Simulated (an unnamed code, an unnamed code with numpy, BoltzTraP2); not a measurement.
# Carriers in SrO, part 2 of 3

Aim: where do the bands of SrO have their extrema, how heavy are electrons and holes, and what Seebeck coefficient follows?

unnamed code; DFT LDA, scalar-relativistic, plane waves, PAW.

So far, gap on the ground-state mesh (eV): step 2 (a first look on a coarse mesh) 2.46; step 3 (relaxing cell and atoms, k-mesh 9×9×6, smearing width 0.02 eV) 2.64. The relaxed cell has a = 4.189, c = 5.050 Å (conventional setting).

### 5. Bands over the whole zone

A mesh of 18×18×12 points at fixed density shows where the extrema lie and feeds the interpolation.

File input.yaml:

```yaml
crystal:
  lattice:
    - [4.1891878002, 0.0, 0.0]
    - [-2.0945939001, 3.6279430562, 0.0]
    - [0.0, 0.0, 5.0495273071]
  atoms:
    - { symbol: Sr, position: [0.3333333333, 0.6666666667, 0.9375] }
    - { symbol: Sr, position: [0.6666666667, 0.3333333333, 0.4375] }
    - { symbol: O, position: [0.3333333333, 0.6666666667, 0.4375] }
    - { symbol: O, position: [0.6666666667, 0.3333333333, 0.9375] }
kpoints:
  mp_grid: { grid: [9, 9, 6] }
  band_path:
    path:
      - [[0.0, 0.0, 0.0], [0.5, 0.0, 0.0], [0.33333333, 0.33333333, 0.0], [0.0, 0.0, 0.0], [0.0, 0.0, 0.5], [0.5, 0.0, 0.5], [0.33333333, 0.33333333, 0.5], [0.0, 0.0, 0.5]]
      - [[0.5, 0.0, 0.5], [0.5, 0.0, 0.0]]
      - [[0.33333333, 0.33333333, 0.5], [0.33333333, 0.33333333, 0.0]]
    npoints: 8
hamiltonian:
  xc: lda
scf:
  occupations: { method: gaussian, width: 0.01 }
  n_extra_bands: 10
output:
  eigenvalues: true
  boltztrap: { nscf_kmesh: [18, 18, 12] }
checkpoint:
  read: start.run
  write: ck
  compress: false
  write_wavefunctions: false
  write_every: 100000
```

Started as:

```console
$ dft run input.yaml --threads 2 --pin off --max-ram 5120MiB --backend cpu --events-out ev --progress --plain --runs-dir out
```

Numbers of over 12 decimals in the logs are rounded to 6 here.

The log of the run:

```text
[...]
Crystal: 4 atoms, lattice volume = 76.743 Å³
Basis set: ecut = 420 eV, 1475 PW (Γ)
Bands: 26, of which v1, the nominal top of the filled ones, is band 16 counted from 1 (15 counted from 0)
Symmetry: 24 space group operations
[...]
k-points: 48 of 486
[...]
SCF iter   3: F=-8005.283765 eV  HF=-8005.283765 eV  |F-HF|=6.09e-11  |Δ(HF+E_count)|=  1.56e-10  Δρ=3.59e-7  dr2=8.20e-11  ethr=1.95e-12  ⟨swp⟩=1.0  Hψ=2902  notcnv=0
SCF 1 converged in 3 iterations: F = -8005.283765 eV  dr2 = 8.20e-11
[...]
NSCF: frozen V_eff on 75 k-points
[...]
SCF converged after 3 iterations
Free energy (F): -8005.283765 eV
[...]
Internal energy: -8005.283765 eV  (E = F + TS)
E sigma→0 (E₀):  -8005.283765 eV
Fermi energy:    7.460641 eV
[...]
--- Band table (eV; the first three rows and the last of 48) ---
  k-point 0: bands = [... 12 lower, 5.2264, 5.2264, 5.9477, 6.1420, 8.7792, 12.3208, 12.3208, 13.5232, ... 6 higher]
  k-point 1: bands = [... 12 lower, 5.1770, 5.1770, 5.6748, 5.7155, 9.0712, 12.6271, 12.6271, 12.7208, ... 6 higher]
  k-point 2: bands = [... 12 lower, 5.0496, 5.0656, 5.0656, 5.1282, 9.6907, 11.5437, 13.4083, 13.4083, ... 6 higher]
  k-point 47: bands = [... 12 lower, 5.2139, 5.2139, 5.8022, 5.8022, 10.4501, 10.4501, 13.8877, 13.8877, ... 6 higher]
```

The job ended after 5.9 s (2 threads of Intel Xeon 6975P-C (Granite Rapids), shared host; peak memory 0.5 GiB; 12 s of CPU time).

The electronic bands at the labelled points (eV, zero at the Fermi level of the run; v1 is the highest filled band, c1 the lowest empty one):

| point | v4 | v3 | v2 | v1 | c1 | c2 | c3 | c4 |
| --- | --- | --- | --- | --- | --- | --- | --- | --- |
| Γ | -2.23 | -2.23 | -1.51 | -1.32 | 1.32 | 4.86 | 4.86 | 6.06 |
| M | -1.64 | -1.61 | -1.60 | -1.59 | 2.95 | 3.47 | 3.73 | 6.14 |
| K | -1.64 | -1.63 | -1.63 | -1.35 | 2.24 | 2.27 | 6.15 | 6.26 |
| Γ | -2.23 | -2.23 | -1.51 | -1.32 | 1.32 | 4.86 | 4.86 | 6.06 |
| A | -2.49 | -2.49 | -2.49 | -2.49 | 3.05 | 3.05 | 6.78 | 6.78 |
| L | -2.29 | -2.29 | -1.73 | -1.73 | 3.61 | 3.61 | 6.24 | 6.24 |
| H | -2.25 | -2.25 | -1.66 | -1.66 | 2.99 | 2.99 | 6.43 | 6.43 |
| A | -2.49 | -2.49 | -2.49 | -2.49 | 3.05 | 3.05 | 6.78 | 6.78 |
| jump to L | -2.29 | -2.29 | -1.73 | -1.73 | 3.61 | 3.61 | 6.24 | 6.24 |
| M | -1.64 | -1.61 | -1.60 | -1.59 | 2.95 | 3.47 | 3.73 | 6.14 |
| jump to H | -2.25 | -2.25 | -1.66 | -1.66 | 2.99 | 2.99 | 6.43 | 6.43 |
| K | -1.64 | -1.63 | -1.63 | -1.35 | 2.24 | 2.27 | 6.15 | 6.26 |

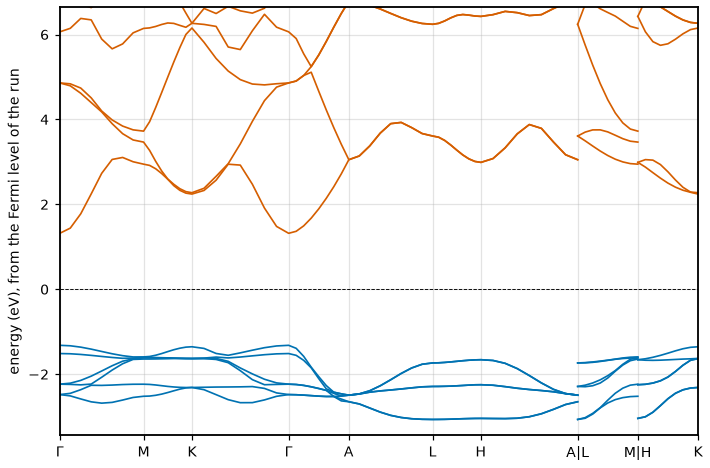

Electronic bands along the path; lines of filled and empty bands in two colours.

The path shows a direct gap of 2.64 eV (valence top at Γ, conduction bottom at Γ).

### 6. Curvature at the band edges

Central differences along 13 directions give the curvature at each extremum. Two step lengths are used, which the caption names.

input.yaml, the sections that differ from step 5:

```yaml
kpoints:
  mp_grid: { grid: [9, 9, 6] }
output:
  eigenvalues: true
  eigenstates:
    kpoints:
      - [0.0, 0.0, 0.0]
      - [0.00533384, -0.00266692, 0.0]
      - [0.0, 0.004619241, 0.0]
      - [0.0, 0.0, 0.006429258]
      - [0.003771594, 0.001380499, 0.0]
      - [0.003771594, -0.005152093, 0.0]
      - [0.003771594, -0.001885797, 0.004546172]
      - [0.003771594, -0.001885797, -0.004546172]
      [... 204 more points cut here ...]
# crystal, hamiltonian, scf, checkpoint: as in step 5
```

The log of the run:

```text
[...]
Crystal: 4 atoms, lattice volume = 76.743 Å³
Basis set: ecut = 420 eV, 1475 PW (Γ)
Bands: 26, of which v1, the nominal top of the filled ones, is band 16 counted from 1 (15 counted from 0)
Symmetry: 24 space group operations
[...]
k-points: 48 of 486
[...]
SCF iter   3: F=-8005.283765 eV  HF=-8005.283765 eV  |F-HF|=6.09e-11  |Δ(HF+E_count)|=  1.56e-10  Δρ=3.59e-7  dr2=8.20e-11  ethr=1.95e-12  ⟨swp⟩=1.0  Hψ=2902  notcnv=0
SCF 1 converged in 3 iterations: F = -8005.283765 eV  dr2 = 8.20e-11
[...]
SCF converged after 3 iterations
Free energy (F): -8005.283765 eV
[...]
Internal energy: -8005.283765 eV  (E = F + TS)
E sigma→0 (E₀):  -8005.283765 eV
Fermi energy:    7.460641 eV
[...]
--- Band table (eV; the first three rows and the last of 48) ---
  k-point 0: bands = [... 12 lower, 5.2264, 5.2264, 5.9477, 6.1420, 8.7792, 12.3208, 12.3208, 13.5232, ... 6 higher]
  k-point 1: bands = [... 12 lower, 5.1770, 5.1770, 5.6748, 5.7155, 9.0712, 12.6271, 12.6271, 12.7208, ... 6 higher]
  k-point 2: bands = [... 12 lower, 5.0496, 5.0656, 5.0656, 5.1282, 9.6907, 11.5437, 13.4083, 13.4083, ... 6 higher]
  k-point 47: bands = [... 12 lower, 5.2139, 5.2139, 5.8022, 5.8022, 10.4501, 10.4501, 13.8877, 13.8877, ... 6 higher]
```

Run time: 4.6 s. Hardware: 2 threads; peak memory 0.48 GiB.

Numbers from this step:

```yaml
gap: 2.637 eV
least_direct_gap_at_the_extrema: 2.637 eV
```

Principal masses from central differences at 0.008 and 0.03 1/Å; none where several bands meet, where no mass tensor could be fitted or where the gap at the point is too small for a parabola. Band extrema:

| band | point | k1 | k2 | k3 | valleys in the zone | degeneracy | E - E_VBM (eV) | direct gap there (eV) | m1 (m_e) | m2 (m_e) | m3 (m_e) | DOS mass of one valley (m_e) | conductivity mass (m_e) | non-parabolicity (1/eV) |
| --- | --- | --- | --- | --- | --- | --- | --- | --- | --- | --- | --- | --- | --- | --- |
| conduction | Γ | 0 | 0 | 0 | 1 | 1 | 2.637 | 2.637 | 0.355 | 0.355 | 0.474 | 0.391 | 0.387 | - |
| conduction | K | 0.3333 | 0.3333 | 0 | 2 | 1 | 3.562 | 3.597 | 0.55 | 0.687 | 0.687 | 0.638 | 0.635 | - |
| valence | Γ | 0 | 0 | 0 | 1 | 1 | 0 | 2.637 | 0.314 | 3.92 | 3.92 | 1.69 | 0.813 | - |
| valence | K | 0.3333 | 0.3333 | 0 | 2 | 1 | -0.0346 | 3.597 | 1.61 | 1.61 | 1.81 | 1.67 | 1.67 | - |

Cartesian directions of the cell. Directional masses, by row:

| band | point | branch from the edge | offset from the edge (eV) | m along 100 (m_e) | m along 010 (m_e) | m along 001 (m_e) | m along 110 (m_e) | m along 101 (m_e) | m along 011 (m_e) | m along 111 (m_e) |
| --- | --- | --- | --- | --- | --- | --- | --- | --- | --- | --- |
| conduction | Γ | 1 | 0 | 0.355 | 0.355 | 0.474 | 0.355 | 0.406 | 0.406 | 0.387 |
| conduction | K | 1 | 0 | 0.687 | 0.687 | 0.55 | 0.687 | 0.611 | 0.611 | 0.635 |
| conduction | K | 2 | 0.0317 | 0.583 | 0.583 | 1.56 | 0.583 | 0.853 | 0.852 | 0.74 |
| valence | Γ | 1 | 0 | 3.91 | 3.91 | 0.314 | 3.91 | 0.582 | 0.582 | 0.814 |
| valence | K | 1 | 0 | 1.61 | 1.61 | 1.82 | 1.61 | 1.7 | 1.7 | 1.67 |

Band alignment, in eV, zero at the valence-band maximum:

|  | energy (eV) |
| --- | --- |
| conduction Γ | 2.64 |
| conduction K | 3.56 |
| conduction K | 3.59 |
| valence Γ | 0.00 |
| valence K | -0.04 |

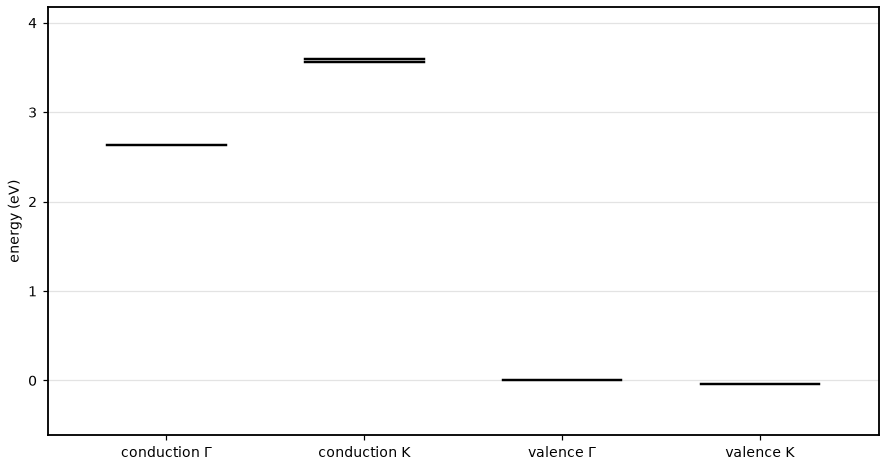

Band alignment.

The refined gap is 2.637 eV, within a few meV of the value on the ground-state mesh.

### 7. Boltzmann transport at constant relaxation time

The bands are interpolated by star functions and summed on a fine mesh. With rigid bands and one relaxation time τ, the Seebeck coefficient is free of τ and the conductivities scale with it.

This step: DFT LDA, scalar-relativistic, plane waves, PAW (unnamed code with numpy post-processing).

This step gave:

```yaml
hole_density_of_states_mass_at_300_k: 2.41 m_e, all valleys
electron_density_of_states_mass_at_300_k: 0.398 m_e, all valleys; rough where light
gap_used: 2.637 eV
```

Rigid bands, constant relaxation time; rows that the mesh does not resolve are left out; y agrees with x. Transport, by row, the first 40 of 48 rows:

| T (K) | doping (cm^-3, + holes) | mu - E_VBM (eV) | S x (uV/K) | S z (uV/K) | sigma/tau x (1/(Ω m s)) | sigma/tau z (1/(Ω m s)) | kappa_e/tau x (W/(m K s)) | kappa_e/tau z (W/(m K s)) | S² sigma/tau x (W/(m K² s)) | S² sigma/tau z (W/(m K² s)) | R_H, B along z (cm³/C) | Lorenz number (1e-8 V²/K²) | conductivity mass (m_e) | minority/majority carriers | mean S with tau ~ 1/DOS (uV/K) |
| --- | --- | --- | --- | --- | --- | --- | --- | --- | --- | --- | --- | --- | --- | --- | --- |
| 300 | -1.00e21 | 3.408 | -13.6 | -13.4 | 5.94e19 | 3.77e19 | 4.34e14 | 2.75e14 | 1.10e10 | 6.72e9 | -0.00626 | 2.43 | 0.54 | 5.20e-59 | -4.1 |
| 300 | -3.00e20 | 3.015 | -29.2 | -26.9 | 2.07e19 | 1.32e19 | 1.50e14 | 9.61e13 | 1.77e10 | 9.60e9 | -0.0208 | 2.41 | 0.464 | 7.10e-52 | -14.3 |
| 300 | -1.00e20 | 2.825 | -56.4 | -53.3 | 7.39e18 | 5.14e18 | 5.12e13 | 3.52e13 | 2.35e10 | 1.46e10 | -0.0624 | 2.3 | 0.424 | 3.30e-48 | -33.8 |
| 300 | -3.00e19 | 2.717 | -113.1 | -111.5 | 2.28e18 | 1.64e18 | 1.45e13 | 1.02e13 | 2.92e10 | 2.04e10 | -0.208 | 2.11 | 0.409 | 7.10e-46 | -80 |
| 300 | -1.00e19 | 2.663 | -187.8 | -187.1 | 7.70e17 | 5.55e17 | 4.54e12 | 3.22e12 | 2.72e10 | 1.94e10 | -0.623 | 1.96 | 0.404 | 1.70e-44 | -147.3 |
| 300 | -3.00e18 | 2.622 | -283.4 | -282.9 | 2.32e17 | 1.67e17 | 1.32e12 | 9.37e11 | 1.87e10 | 1.34e10 | -2.08 | 1.89 | 0.401 | 2.80e-43 | -239.1 |
| 300 | -1.00e18 | 2.591 | -375.6 | -375.2 | 7.76e16 | 5.59e16 | 4.35e11 | 3.09e11 | 1.09e10 | 7.87e9 | -6.23 | 1.86 | 0.401 | 2.80e-42 | -330 |
| 300 | -1.00e17 | 2.53 | -572.8 | -572.5 | 7.76e15 | 5.60e15 | 4.32e10 | 3.08e10 | 2.55e9 | 1.83e9 | -62.3 | 1.85 | 0.4 | 2.90e-40 | -526.7 |
| 300 | 1.00e17 | 0.1769 | 867.9 | 817.7 | 9.39e14 | 5.79e15 | 6.09e9 | 3.56e10 | 7.07e8 | 3.87e9 | 75.7 | 2.08 | 1.1 | 2.90e-40 | 730.5 |
| 300 | 1.00e18 | 0.1173 | 669.6 | 619.4 | 9.39e15 | 5.79e16 | 6.09e10 | 3.56e11 | 4.21e9 | 2.22e10 | 7.57 | 2.08 | 1.1 | 2.90e-42 | 532.3 |
| 300 | 3.00e18 | 0.0888 | 575.1 | 525.1 | 2.82e16 | 1.73e17 | 1.83e11 | 1.07e12 | 9.33e9 | 4.78e10 | 2.52 | 2.08 | 1.1 | 3.20e-43 | 438.1 |
| 300 | 1.00e19 | 0.0572 | 471.9 | 422.6 | 9.43e16 | 5.75e17 | 6.08e11 | 3.54e12 | 2.10e10 | 1.03e11 | 0.757 | 2.08 | 1.11 | 2.90e-44 | 336 |
| 300 | 3.00e19 | 0.0275 | 378.8 | 331.2 | 2.85e17 | 1.70e18 | 1.82e12 | 1.05e13 | 4.09e10 | 1.86e11 | 0.252 | 2.08 | 1.12 | 3.00e-45 | 245.8 |
| 300 | 1.00e20 | -0.0079 | 279.6 | 237.8 | 9.72e17 | 5.40e18 | 6.04e12 | 3.40e13 | 7.60e10 | 3.05e11 | 0.0755 | 2.09 | 1.15 | 2.30e-46 | 156.7 |
| 300 | 3.00e20 | -0.0466 | 193.8 | 164.6 | 3.01e18 | 1.47e19 | 1.84e13 | 9.62e13 | 1.13e11 | 3.99e11 | 0.0249 | 2.14 | 1.22 | 1.70e-47 | 94.8 |
| 300 | 1.00e21 | -0.1055 | 113.2 | 104.4 | 9.99e18 | 4.15e19 | 6.31e13 | 2.98e14 | 1.28e11 | 4.53e11 | 0.00723 | 2.3 | 1.37 | 5.30e-49 | 47.1 |
| 600 | -1.00e21 | 3.402 | -29.2 | -29.1 | 5.91e19 | 3.74e19 | 8.83e14 | 5.59e14 | 5.02e10 | 3.16e10 | -0.00627 | 2.49 | 0.543 | 1.20e-29 | -2.8 |
| 600 | -3.00e20 | 3.008 | -57.3 | -54 | 2.06e19 | 1.32e19 | 2.85e14 | 1.85e14 | 6.76e10 | 3.84e10 | -0.0208 | 2.32 | 0.467 | 7.80e-26 | -30.4 |
| 600 | -1.00e20 | 2.813 | -106 | -100.7 | 7.29e18 | 4.99e18 | 9.35e13 | 6.25e13 | 8.19e10 | 5.05e10 | -0.0624 | 2.13 | 0.432 | 1.00e-23 | -69.3 |
| 600 | -3.00e19 | 2.691 | -185.6 | -181.3 | 2.24e18 | 1.58e18 | 2.65e13 | 1.80e13 | 7.73e10 | 5.19e10 | -0.208 | 1.95 | 0.418 | 3.60e-22 | -141.9 |
| 600 | -1.00e19 | 2.616 | -272 | -268.3 | 7.54e17 | 5.35e17 | 8.59e12 | 5.84e12 | 5.58e10 | 3.85e10 | -0.624 | 1.88 | 0.414 | 4.70e-21 | -224.9 |
| 600 | -3.00e18 | 2.547 | -372.6 | -369.2 | 2.27e17 | 1.61e17 | 2.55e12 | 1.73e12 | 3.15e10 | 2.20e10 | -2.08 | 1.85 | 0.412 | 5.90e-20 | -324.1 |
| 600 | -1.00e18 | 2.488 | -466.4 | -463 | 7.57e16 | 5.38e16 | 8.45e11 | 5.75e11 | 1.65e10 | 1.15e10 | -6.24 | 1.84 | 0.412 | 5.50e-19 | -417.4 |
| 600 | -1.00e17 | 2.368 | -664.4 | -661 | 7.57e15 | 5.39e15 | 8.44e10 | 5.75e10 | 3.34e9 | 2.35e9 | -62.4 | 1.84 | 0.412 | 5.60e-17 | -615.2 |
| 600 | 1.00e17 | 0.4332 | 977.1 | 965.3 | 8.63e14 | 4.11e15 | 1.02e10 | 5.78e10 | 8.24e8 | 3.83e9 | 74.4 | 2.23 | 1.45 | 5.60e-17 | 858.5 |
| 600 | 1.00e18 | 0.3141 | 778.7 | 767 | 8.63e15 | 4.11e16 | 1.02e11 | 5.78e11 | 5.23e9 | 2.42e10 | 7.44 | 2.23 | 1.45 | 5.60e-19 | 660.1 |
| 600 | 3.00e18 | 0.2573 | 684.1 | 672.4 | 2.59e16 | 1.23e17 | 3.06e11 | 1.73e12 | 1.21e10 | 5.57e10 | 2.48 | 2.23 | 1.45 | 6.20e-20 | 565.6 |
| 600 | 1.00e19 | 0.1948 | 580.5 | 569 | 8.63e16 | 4.10e17 | 1.02e12 | 5.77e12 | 2.91e10 | 1.33e11 | 0.743 | 2.24 | 1.45 | 5.60e-21 | 462.2 |
| 600 | 3.00e19 | 0.1375 | 486.2 | 475.2 | 2.59e17 | 1.22e18 | 3.06e12 | 1.73e13 | 6.11e10 | 2.77e11 | 0.248 | 2.24 | 1.46 | 6.10e-22 | 368.6 |
| 600 | 1.00e20 | 0.0735 | 383.8 | 374.6 | 8.59e17 | 4.03e18 | 1.02e13 | 5.69e13 | 1.27e11 | 5.66e11 | 0.0742 | 2.24 | 1.47 | 5.30e-23 | 268.6 |
| 600 | 3.00e20 | 0.0121 | 292.9 | 288.2 | 2.55e18 | 1.17e19 | 3.04e13 | 1.66e14 | 2.19e11 | 9.71e11 | 0.0247 | 2.26 | 1.51 | 5.40e-24 | 183.2 |
| 600 | 1.00e21 | -0.064 | 201.3 | 206.8 | 8.06e18 | 3.58e19 | 9.94e13 | 5.14e14 | 3.26e11 | 1.53e12 | 0.00729 | 2.29 | 1.63 | 3.70e-25 | 102.3 |
| 900 | -1.00e21 | 3.385 | -48.4 | -49.3 | 5.84e19 | 3.70e19 | 1.37e15 | 8.80e14 | 1.37e11 | 9.01e10 | -0.00629 | 2.61 | 0.549 | 1.30e-19 | -1.6 |
| 900 | -3.00e20 | 2.997 | -83.8 | -80.4 | 2.03e19 | 1.30e19 | 4.06e14 | 2.65e14 | 1.43e11 | 8.43e10 | -0.0209 | 2.23 | 0.473 | 6.70e-17 | -47.4 |
| 900 | -1.00e20 | 2.792 | -145.9 | -139.8 | 7.16e18 | 4.82e18 | 1.32e14 | 8.70e13 | 1.52e11 | 9.42e10 | -0.0625 | 2.03 | 0.442 | 2.80e-15 | -101.1 |
| 900 | -3.00e19 | 2.649 | -234.6 | -228.7 | 2.20e18 | 1.51e18 | 3.80e13 | 2.53e13 | 1.21e11 | 7.92e10 | -0.208 | 1.91 | 0.429 | 5.90e-14 | -185.3 |
| 900 | -1.00e19 | 2.549 | -324.5 | -318.8 | 7.37e17 | 5.12e17 | 1.25e13 | 8.30e12 | 7.76e10 | 5.20e10 | -0.625 | 1.86 | 0.426 | 6.50e-13 | -273.4 |
| 900 | -3.00e18 | 2.45 | -426.5 | -420.9 | 2.22e17 | 1.54e17 | 3.72e12 | 2.47e12 | 4.03e10 | 2.73e10 | -2.08 | 1.84 | 0.424 | 7.70e-12 | -374.7 |
| 900 | -1.00e18 | 2.364 | -520.7 | -515.1 | 7.39e16 | 5.15e16 | 1.24e12 | 8.23e11 | 2.00e10 | 1.37e10 | -6.25 | 1.84 | 0.424 | 7.10e-11 | -468.6 |
| 900 | -1.00e17 | 2.184 | -718.9 | -713.3 | 7.40e15 | 5.15e15 | 1.24e11 | 8.23e10 | 3.82e9 | 2.62e9 | -62.5 | 1.84 | 0.424 | 7.10e-9 | -666.7 |

Mean of the diagonal. Seebeck coefficient against p-type doping:

| p-type doping (cm^-3) | 300 K (μV/K) | 600 K (μV/K) | 900 K (μV/K) |
| --- | --- | --- | --- |
| 1.0e17 | 851 | 973 | 1057 |
| 1.0e18 | 653 | 775 | 858 |
| 3.0e18 | 558 | 680 | 764 |
| 1.0e19 | 456 | 577 | 660 |
| 3.0e19 | 363 | 483 | 566 |
| 1.0e20 | 266 | 381 | 463 |
| 3.0e20 | 184 | 291 | 371 |
| 1.0e21 | 110 | 203 | 275 |

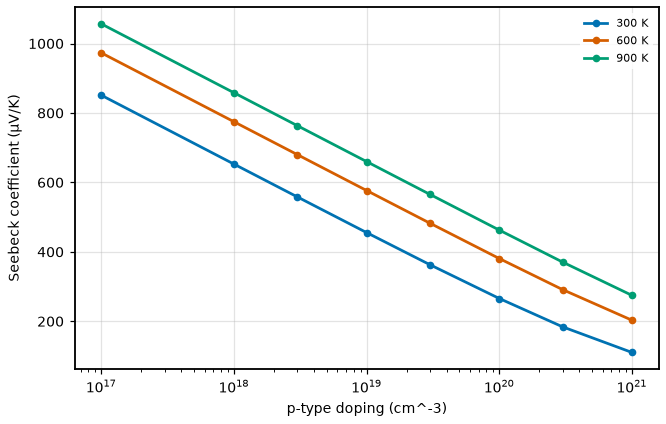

Seebeck coefficient against p-type doping.

The density of states has structure finer than the step of the table below, so its rows give means over 0.25 eV, whole bins alone (the curve runs from -1.5 to 4.12 eV). Peaks (eV: height): -1.360: 8.50, -0.980: 18.5, -0.320: 17.8.

The density of states by energy, zero at the valence-band maximum; means over each step:

| energy (eV) | density of states (states/eV/cell) |
| --- | --- |
| -1.25 | 5.38 |
| -1.00 | 11.2 |
| -0.75 | 6.77 |
| -0.50 | 9.27 |
| -0.25 | 7.66 |
| 0.00 | 0.361 |
| 0.25 | 0 |
| 0.50 | 0 |
| 0.75 | 0 |
| 1.00 | 0 |
| 1.25 | 0 |
| 1.50 | 0 |
| 1.75 | 0 |
| 2.00 | 0 |
| 2.25 | 0 |
| 2.50 | 7.0e-5 |
| 2.75 | 0.0431 |
| 3.00 | 0.0968 |
| 3.25 | 0.143 |
| 3.50 | 0.230 |
| 3.75 | 0.831 |

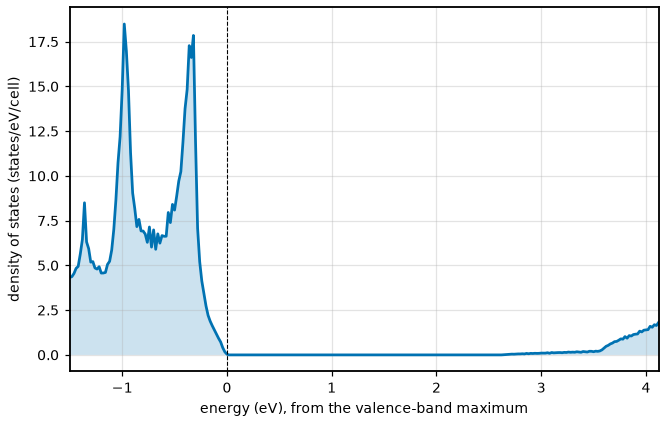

Density of states, plotted against energy.

Settings: bands on 18×18×12 points, 1662 star functions (5 a point), sums on 105×105×72; no shift of the gap.

The thermal density-of-states mass of electrons, 0.40 mₑ, agrees with 0.39 mₑ from the curvature and the valley count.

(Part 2 of 3 ends here.)

[Launcher and loader lines and one remark on files are left out of these logs.]

[Logs are printed without paths, hosts, clocks, repeated set-up lines and the standing remarks that a program may print on its own settings, such as how far it seeks lower states.]

[Hosts, paths, dates, database ids (printed as entryN), source tags and the programs' standing remarks are cut or masked in the printed files.]
